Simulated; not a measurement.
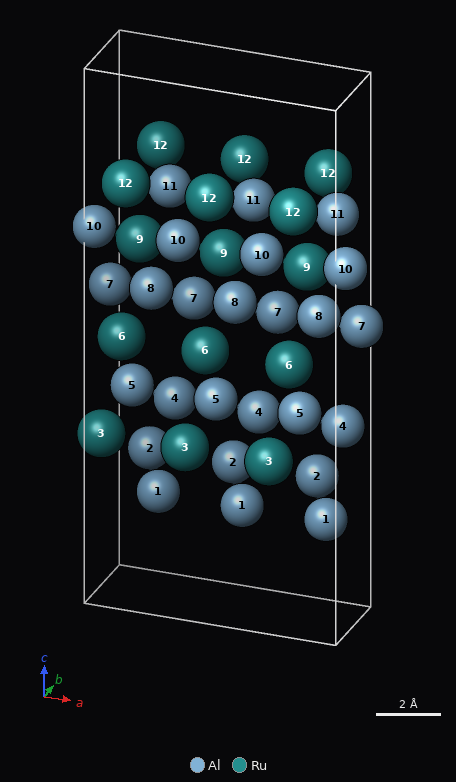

Fig. 1: The input geometry (spheres-only view of the 3 × 1 repeat of the cell, with the vacuum cut short, seen slightly off an axis; atoms are numbered from 1 in the order of the input).

Run report: Al2Ru, single-point calculation

- system: Al2Ru (slab, 12 atoms in the cell)
- method: DFT, PBE, plane waves, PAW, no spin polarisation

The structure derives from a Materials Project entry. Figures and captions count atoms from 1; the log counts them from 0 in places.

## What the program printed
```
Engine: dft, x86_64-unknown-linux-gnu
Pseudopotentials: kind: paw
Pseudopotential: Al, paw, valence charge 3, recommended cutoff 420 eV (normal), Al.paw
Pseudopotential: Ru, paw, valence charge 16, recommended cutoff 420 eV (normal), Ru.paw
Functional definition: PBE
  parameter kappa = 0.804
  parameter beta = 0.06672455060314922
  exchange = pbe_x(kappa = kappa, mu = beta*pi^2/3)
  correlation = pbe_c(beta = beta)
Crystal: 12 atoms, lattice volume = 367.397 Å³
Basis set: ecut = 420 eV, 7121 PW (Γ), exchange–correlation on 48×64×360 points (8 copies of the dense FFT grid, shifted against one another)
Bands: 56, of which v1, the nominal top of the filled ones, is band 44 counted from 1 (43 counted from 0)
Symmetry: 1 space group operations
Space group: P1 (ITA 1), of the structure as read, at distance tolerance 7.2e-5 Å
k-points: 50 of 96 (time reversal used)
Non-local potential: Al, projectors of the file, l = 0: 2, l = 1: 2, l = 2: 1
Non-local potential: Ru, projectors of the file, l = 0: 3, l = 1: 2, l = 2: 2, l = 3: 1
PAW form: soft (Blöchl's): semilocal exchange-correlation on the pseudo side does not see the compensation charge
PAW one-centre angular grid: Al, 110 points (default); XC on 64 Gauss nodes
PAW one-centre angular grid: Ru, 590 points (default); XC on 64 Gauss nodes
Initial density: superposition of atomic densities (neutral atoms: chi_scale 0, normalization atom), corrected by the library's trained network
Initial wavefunctions: pseudopotential atomic-orbital guess
Functional: x = pbe(κ = 0.804, μ = 0.2195149727645171), c = pbe(β = 0.06672455060314922)
SCF iter   1: F=—  HF=-27817.937649 eV  |F-HF|=—  |Δ(HF+E_count)|=         —  Δρ=5.09e-3  dr2=1.00e0  ethr=1.77e-3  p=-0.000 e·Å  D=-4.60e-5 V/Å  ΔV_dip=0.00 eV  dr2_dipole=4.79e-1  V_vac-E_F(+/−)=4.20/4.20 eV  ⟨swp⟩=13.6  Hψ=14007  notcnv=0
efield: sawtooth ramp at fractional position 0.9784 (placed from the atoms, in the widest stretch of the axis that holds none; the zero of the levels goes with the place), width 0.0400; the density the first Hamiltonian is built on has a dipole p = -0.000 e·Å; the dipole correction subtracts the counter field D = -4.60e-5 V/Å, which shifts the + side's vacuum level by +0.00 eV against the − side's; the planar-averaged density in the ramp window peaks in size at 3.2e-5 e/Å³
preconditioner: auto → LDOS  [metal: Δε(μ)=0.017 eV  Ē_g=5.657 eV  σ=0.100 eV  W_gap=0.10  n_scr=54 (ndim 8)  ℏωp=14.5 eV  f_vac=0.458  D(μ)=4.86/eV (n_scr^D=22)  β→1.0]
SCF iter   2: F=—  HF=-27817.921991 eV  |F-HF|=—  |Δ(HF+E_count)|=   1.57e-2  Δρ=3.06e-3  dr2=1.48e-1  ethr=1.14e-3  p=0.006 e·Å  D=2.96e-3 V/Å  ΔV_dip=-0.08 eV  dr2_dipole=4.27e-2  V_vac-E_F(+/−)=4.08/4.16 eV  ⟨swp⟩=4.7  Hψ=6015  notcnv=0  defer=84
SCF iter   3: F=—  HF=-27817.917127 eV  |F-HF|=—  |Δ(HF+E_count)|=   4.86e-3  Δρ=1.67e-3  dr2=1.78e-2  ethr=1.68e-4  p=0.007 e·Å  D=3.26e-3 V/Å  ΔV_dip=-0.08 eV  dr2_dipole=7.80e-5  V_vac-E_F(+/−)=4.09/4.17 eV  ⟨swp⟩=5.0  Hψ=6072  notcnv=0  defer=44
iter 4 solved again at ethr=1.10e-6 eV; its pass at ethr=2.02e-5 eV (dr2=9.64e-4 eV) is discarded
SCF iter   4: F=—  HF=-27817.915640 eV  |F-HF|=—  |Δ(HF+E_count)|=   1.49e-3  Δρ=3.40e-4  dr2=1.00e-3  ethr=1.10e-6  p=0.007 e·Å  D=3.58e-3 V/Å  ΔV_dip=-0.09 eV  dr2_dipole=9.57e-5  V_vac-E_F(+/−)=4.08/4.17 eV  ⟨swp⟩=4.1  Hψ=11476  notcnv=0  defer=6
SCF iter   5: F=—  HF=-27817.915756 eV  |F-HF|=—  |Δ(HF+E_count)|=   1.17e-4  Δρ=1.65e-4  dr2=2.38e-4  ethr=1.10e-6  p=0.007 e·Å  D=3.63e-3 V/Å  ΔV_dip=-0.09 eV  dr2_dipole=2.50e-5  V_vac-E_F(+/−)=4.07/4.16 eV  ⟨swp⟩=3.3  Hψ=5784  notcnv=0  defer=15
SCF iter   6: F=—  HF=-27817.915764 eV  |F-HF|=—  |Δ(HF+E_count)|=   7.15e-6  Δρ=5.37e-5  dr2=3.15e-5  ethr=2.70e-7  p=0.007 e·Å  D=3.60e-3 V/Å  ΔV_dip=-0.09 eV  dr2_dipole=8.36e-6  V_vac-E_F(+/−)=4.07/4.16 eV  ⟨swp⟩=3.4  Hψ=6136  notcnv=0  defer=18
SCF iter   7: F=—  HF=-27817.915777 eV  |F-HF|=—  |Δ(HF+E_count)|=   1.31e-5  Δρ=1.94e-5  dr2=4.16e-6  ethr=3.58e-8  p=0.007 e·Å  D=3.57e-3 V/Å  ΔV_dip=-0.09 eV  dr2_dipole=1.15e-6  V_vac-E_F(+/−)=4.07/4.16 eV  ⟨swp⟩=3.5  Hψ=5392  notcnv=0  defer=3
SCF iter   8: F=—  HF=-27817.915779 eV  |F-HF|=—  |Δ(HF+E_count)|=   1.94e-6  Δρ=7.48e-6  dr2=6.88e-7  ethr=4.72e-9  p=0.007 e·Å  D=3.52e-3 V/Å  ΔV_dip=-0.09 eV  dr2_dipole=1.66e-7  V_vac-E_F(+/−)=4.07/4.16 eV  ⟨swp⟩=4.2  Hψ=5983  notcnv=0  defer=2
SCF iter   9: F=-27817.915779 eV  HF=-27817.915779 eV  |F-HF|=6.02e-8  |Δ(HF+E_count)|=   5.42e-7  Δρ=2.70e-6  dr2=6.44e-8  ethr=7.82e-10  p=0.007 e·Å  D=3.49e-3 V/Å  ΔV_dip=-0.09 eV  dr2_dipole=2.13e-9  V_vac-E_F(+/−)=4.07/4.16 eV  ⟨swp⟩=3.1  Hψ=5351  notcnv=0
the search or the solves at the SCF's close seem to have found levels that the self-consistency loop had missed (the run counts 2). By its estimate they hold under 1e-12 electrons; where the run keeps them, the occupations were computed again with them
SCF 1 converged in 9 iterations: F = -27817.915779 eV  dr2 = 6.44e-8
  Residual-converged pass: ⟨swp⟩=4.2  Hψ=7844  notcnv=0  max |occ|·‖R‖ = 6.7e-6 eV (tolerance 6.7e-6 eV)  dr2=8.07e-8  dr2_onsite=1.23e-9  max |Δocc| = 4.8e-9
  greatest PAW one-centre occupation: 0.999 electrons in one spin orbital (limit 2), on the Ru atom at site 11 (counted from 0), in its partial waves of l = 0
SCF converged after 9 iterations
Free energy (F): -27817.915779 eV
Harris-Foulkes:  -27817.915779 eV  (|F-HF|=6.02e-8)
Internal energy: -27817.891893 eV  (E = F + TS)
E sigma→0 (E₀):  -27817.903836 eV
Entropy (-TS):   -0.023886 eV (-1.991 meV/atom)
Fermi energy:    4.055433 eV
Dipole field:    D = 0.003541 V/Å  (p = 0.007190 e·Å, saw-weighted, corrected)
Work function:   Φ+ = 4.0656 eV   Φ− = 4.1570 eV
Levels:          The Fermi level and band energies are counted from a zero that moves with the ramp; work functions are not
--- Per-component energies (eV) ---
  E_band       = -1417.984800
  E_kinetic    = 2255.450109
  E_local      = -72576.796533  (includes V_loc(G=0)·N_el)
  E_nonlocal   = 1460.404978
  E_hartree    = 34778.533925
  E_xc         = -1082.799783
  E_vxc        = -1191.740720  (∫ρ·V_xc dr)
  E_paw        = -17586.291432  (= ΣΔE_a)
  E_vpaw       = -922.166642  (= ΣTr[D̂ρ^β])
  E_aug_tail   = -0.000718  (compensation charges beyond the density's cutoff)
  E_efield     = 0.000013  (sawtooth field / dipole correction)
  E_vefield    = -0.181365  (∫n·V_field dr)
  E_ewald      = 24933.607548
  E_smearing   = -0.023886  (= −TS)
  E_closure    = -0.000000  (closes the sum)
  Σ components = -27817.915779   (vs F -27817.915779, Δ=0.00e0)
--- Forces (eV/Å), atoms counted from 1 ---
  atom   1  Al    -0.00010800     0.01157759     0.00115845
  atom   2  Al     0.00007230    -0.00494869     0.00720604
  atom   3  Ru     0.00012523    -0.01230952     0.00212310
  atom   4  Al    -0.00003326     0.00508815    -0.01316441
  atom   5  Al    -0.00013581     0.00436661     0.00052852
  atom   6  Ru     0.00005359     0.00069403    -0.00740844
  atom   7  Al     0.00014071     0.00200533     0.00093625
  atom   8  Al    -0.00013437    -0.00788787     0.00632609
  atom   9  Ru    -0.00025866     0.00306905     0.00812605
  atom  10  Al    -0.00058766    -0.00942269    -0.00835736
  atom  11  Al     0.00014840     0.00466176    -0.00414251
  atom  12  Ru     0.00071772     0.00309142     0.00661987
  max |Σ_I F_I| component: 4.83e-5 eV/Å
--- Band table (eV; the first three rows and the last of 50) ---
  k-point 0: bands = ["-68.3736", "-68.3424", "-68.1483", "-67.4707", "-38.4621", "-38.3987", "-38.3917", "-38.3722", "-38.3337", "-38.3250", "-38.2387", "-38.1559", "-38.1004", "-37.6416", "-37.4652", "-37.4253", "-6.3176", "-5.5731", "-4.4550", "-2.9983", "-1.8467", "-0.9369", "-0.8253", "-0.1697", "-0.0001", "0.5926", "0.6261", "0.8915", "0.9980", "1.3367", "1.6038", "1.8957", "1.9687", "2.0262", "2.2821", "2.3719", "2.5631", "2.7065", "2.7859", "2.8736", "2.9453", "3.3937", "3.5935", "3.8132", "4.1684", "4.2616", "5.1372", "5.4456", "6.3828", "6.7410", "7.1826", "7.5164", "7.7259", "8.0606", "8.3586", "8.5793"]
  k-point 1: bands = ["-68.3736", "-68.3424", "-68.1483", "-67.4707", "-38.4621", "-38.3987", "-38.3917", "-38.3723", "-38.3339", "-38.3251", "-38.2387", "-38.1559", "-38.1005", "-37.6416", "-37.4654", "-37.4253", "-6.1964", "-5.4570", "-4.3490", "-2.9350", "-1.8115", "-1.4596", "-0.9180", "-0.3653", "-0.1257", "0.4668", "0.6250", "0.7267", "1.2103", "1.4500", "1.6373", "1.8984", "1.9040", "2.1433", "2.3230", "2.3816", "2.5147", "2.5776", "2.8057", "2.9491", "2.9828", "3.3536", "3.6043", "3.8185", "4.1818", "4.3091", "4.9593", "5.3282", "6.4045", "6.8982", "7.2112", "7.6007", "7.8430", "7.9855", "8.3391", "8.5954"]
  k-point 2: bands = ["-68.3736", "-68.3424", "-68.1482", "-67.4706", "-38.4622", "-38.3987", "-38.3917", "-38.3726", "-38.3341", "-38.3253", "-38.2388", "-38.1559", "-38.1009", "-37.6415", "-37.4658", "-37.4254", "-5.8397", "-5.1177", "-4.0487", "-2.8092", "-2.3529", "-1.8897", "-1.4023", "-0.7132", "-0.5088", "0.3625", "0.5649", "0.8238", "1.2498", "1.5504", "1.7740", "1.9020", "1.9352", "2.1804", "2.3867", "2.4278", "2.4361", "2.6352", "2.8491", "2.9584", "2.9833", "3.0857", "3.6264", "3.8340", "3.8349", "4.3176", "4.6725", "5.1877", "6.5168", "7.1521", "7.5693", "7.6486", "8.1189", "8.3185", "8.4215", "8.6047"]
  k-point 49: bands = ["-68.3660", "-68.3347", "-68.1407", "-67.4633", "-38.5175", "-38.5081", "-38.4493", "-38.3608", "-38.3220", "-38.3137", "-38.2726", "-38.2269", "-38.0892", "-37.6308", "-37.5395", "-37.4545", "-2.5882", "-2.3580", "-2.2176", "-1.8972", "-1.7062", "-1.5723", "-1.0582", "-0.1030", "-0.0605", "0.0115", "0.5205", "0.7176", "0.9027", "0.9942", "1.3619", "1.5061", "1.6273", "1.7764", "1.9764", "2.2041", "2.4903", "2.6246", "2.9085", "3.1221", "3.3515", "3.4710", "3.6289", "3.9525", "4.2769", "4.7421", "4.8897", "5.3056", "5.3648", "5.7820", "6.0624", "6.3500", "7.0352", "7.2187", "7.4028", "7.9364"]
```

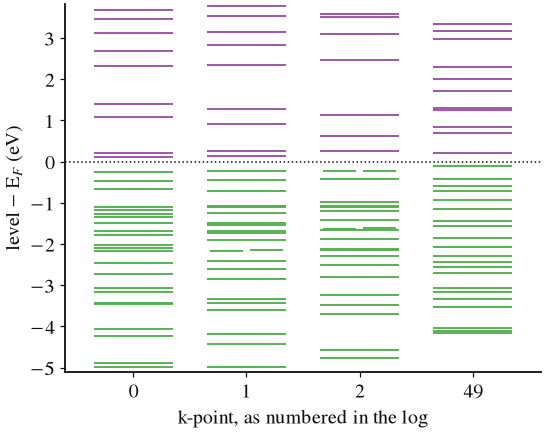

Fig. 2: Kohn–Sham levels near the Fermi level (dotted) at the few k-points that the log prints; levels within 0.02 eV of each other stand side by side. The system is metallic on the full mesh.

The run was set up as follows.

## Input file
```yaml
crystal:
  lattice:
    - [3.1497134217, 0.0, 0.0]
    - [-1.5748567108, 4.5204365555, 0.0]
    - [0.0, 0.0, 25.8038418447]
  atoms:
    - { symbol: Al, position: [0.7091988238, 0.4183300131, 0.2942276107] }
    - { symbol: Al, position: [0.4243339572, 0.848708506, 0.3234236235] }
    - { symbol: Ru, position: [0.1110352933, 0.2220354293, 0.3668961443] }
    - { symbol: Al, position: [0.8190787424, 0.6381945992, 0.4039928257] }
    - { symbol: Al, position: [0.5392102419, 0.0784119047, 0.4429597475] }
    - { symbol: Ru, position: [0.2418438811, 0.4837918912, 0.479606692] }
    - { symbol: Al, position: [0.9411785118, 0.882340018, 0.5211594348] }
    - { symbol: Al, position: [0.6636284579, 0.3272349809, 0.5560446712] }
    - { symbol: Ru, position: [0.3610904674, 0.7220096851, 0.5942508066] }
    - { symbol: Al, position: [0.0647725871, 0.1292394823, 0.6336327565] }
    - { symbol: Al, position: [0.7838033681, 0.5682612655, 0.6761597141] }
    - { symbol: Ru, position: [0.4965182012, 0.9928272911, 0.7026283071] }
basis:
  ecutwfc: 420
  precision: f64
kpoints:
  mp_grid: { grid: [12, 8, 1] }
hamiltonian:
  xc: pbe
scf:
  occupations: { method: gaussian, width: 0.1 }
  eigensolver: { kind: davidson }
output:
  forces: true
  eigenvalues: true
efield:
  axis: 3
  dipole_correction: true
  ramp_width: 0.04
```

Launched with:
```bash
dft run input.yaml --threads 1 --pin off --max-ram 2560MiB --backend cpu --events-out ev --progress --plain --runs-dir out
```

## Results in brief

| quantity | value |
| --- | --- |
| outcome | converged |
| electrons treated | 88 |
| free energy | −27817.9158 eV |
| Fermi energy | 4.055 eV |
| gap on the k-point mesh | none (metallic) |
| largest force (length of the vector) | 0.014 eV/Å |
| hardware | 1 thread of Intel Xeon (Granite Rapids), 32 GiB of memory available, shared host |
| wall time | 87 s |
| peak memory | 0.85 GiB |

## Remarks

Settings chosen away from the usual ones: scf.eigensolver.kind set to davidson; basis.precision set to f64.
